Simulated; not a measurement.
System: SrCuO2, space group Cmcm.

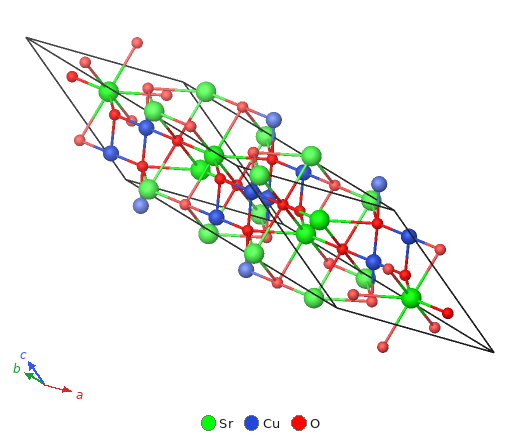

The structure (strontium green, copper blue, oxygen red). Some periodic images of atoms are drawn too.

```xyz
16
Lattice="1.7885 -8.1710 0.0000 3.5770 16.3420 0.0000 1.7885 8.1710 3.9182" Properties=species:S:1:pos:R:3 pbc="T T T"
Sr    1.7885   -2.9416    0.9796
Sr    3.5770    5.2294    0.9796
Sr    5.3655   19.2836    2.9386
Sr    3.5770   11.1126    2.9386
Cu    5.3655    9.1842    0.9796
Cu    3.5770    1.0132    0.9796
Cu    1.7885    7.1578    2.9386
Cu    3.5770   15.3288    2.9386
O     1.7885    7.2232    0.9796
O     3.5770   15.3942    0.9796
O     5.3655    9.1188    2.9386
O     3.5770    0.9478    2.9386
O     5.3655   11.1289    0.9796
O     3.5770    2.9579    0.9796
O     1.7885    5.2131    2.9386
O     3.5770   13.3841    2.9386
```

Computed with an electronic-structure code: PBEsol with U = 6 eV on Cu d; plane-wave spin-polarised DFT, collinear, default PAW files, self-consistent single point. Run with cutoff 420 eV, 6×3×6 k-mesh, Fermi-Dirac occupations, smearing width 0.1 eV, search for lower states off, initial order antiferro q=(0,1/2,1/2) +-+-, supercell matrix ([1, 0, 0], [0, 2, 0], [0, 1, 1]), start orbitals matrices of the lowest run so far, PAW set soft 2, starting moments on Cu, summing to 0 μB. Functional: PBEsol with U = 6 eV on Cu d. The cell is a database entry; whether it is the phase that this substance takes at low temperature was not checked, so the results belong to this structure alone. The program's own search for lower states was off in the run that this rests on.

Q: What does the calculation give for the site moment?

Opposed moments of equal size cancel, so the cell has no net moment. Symmetry leaves 4 kinds of site among the 16 atoms, and equivalent atoms carry values of equal size. Of the site moment by atom, the largest in size is 0.493 μB, on Cu5.

Site moment by atom:

| atom | site moment (μB) |
| --- | --- |
| Sr1 | 0.003 |
| Sr2 | -0.003 |
| Sr3 | 0.003 |
| Sr4 | -0.003 |
| Cu5 | 0.493 |
| Cu6 | -0.493 |
| Cu7 | 0.493 |
| Cu8 | -0.493 |
| O9 | -0.078 |
| O10 | 0.078 |
| O11 | -0.078 |
| O12 | 0.078 |
| O13 | 0.066 |
| O14 | -0.066 |
| O15 | 0.066 |
| O16 | -0.066 |

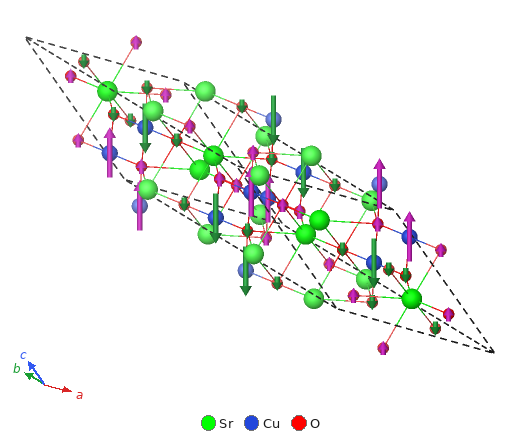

Site moment as arrows, the longest 0.493 μB. Up and down stand for the sign. Arrows give size and sign along the axis of quantisation, drawn up and down the page. Each arrow also spans its atom, so small moments look longer than they are. The two directions have two colours.

The run (SCF, PBEsol+U, spin-polarised, SrCuO2, 16 atoms, k-mesh 6×3×6, cutoff 420 eV) took 43 s on 4 threads of Arm Neoverse V2, shared host.

[Logs and program files are shortened in this print: banners, set-up blocks, solver, clock and traceback lines can be left out without a mark of their own.]

[Logs are printed without paths, hosts, clocks, repeated set-up lines and the standing remarks that a program may print on its own settings, such as how far it seeks lower states.]

[Hosts, paths, dates, database ids (printed as entryN), source tags and the programs' standing remarks are cut or masked in the printed files.]

[Where a cell is said to come from a database of computed structures, the database is the Materials Project.]
